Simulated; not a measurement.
# Infrared lines of ZnO

Zincite (ZnO) in the hexagonal space group P6₃mc, with a = 3.187 Å and c = 5.152 Å. The modes were computed with LDA by finite displacements in a 3 × 3 × 2 supercell (a plane-wave cutoff of 420 eV and 9 × 9 × 6 k-points for the unit cell), at the computed lattice constants. Each line is drawn with a width of 12 cm⁻¹, chosen for the plot; the lines are those of transverse modes, and the longitudinal ones of polar modes lie higher.

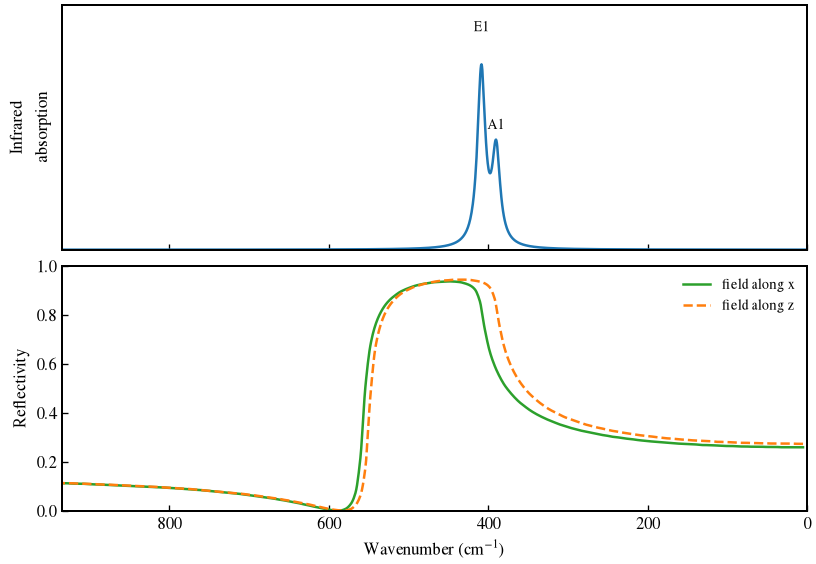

## Exercises

1. At which wavenumber is the strongest infrared line?
2. How many lines does the infrared spectrum show, counting those above 3 % of the strongest?

## Answers

1. 408.5 cm⁻¹.
2. Two, although there are 9 optical modes at the zone centre.

| frequency (cm⁻¹) | modes | infrared (strongest = 100) |
| --- | --- | --- |
| 90.0 | 2 | 0 |
| 260.9 | 1 | 0 |
| 389.9 | 1 | 53 |
| 408.5 | 2 | 100 |
| 441.2 | 2 | 0 |
| 552.9 | 1 | 0 |

With the field along x more than 80 % of the light is reflected from about 405 to 535 cm⁻¹: the reststrahlen band. The reflectivity treats each mode as an oscillator whose damping is assumed to be 2 % of its frequency.

The run (finite-displacement phonons and thermal conductivity, LDA, ZnO, 4 atoms in the unit cell, k-mesh 9×9×6, cutoff 420 eV, supercell 3×3×2, third-order supercell 3×3×2, dense mesh 17×17×9) took 31 min on 1 × NVIDIA GB200 (shared by up to 2 runs) with 18 threads of Arm Neoverse V2, shared host.
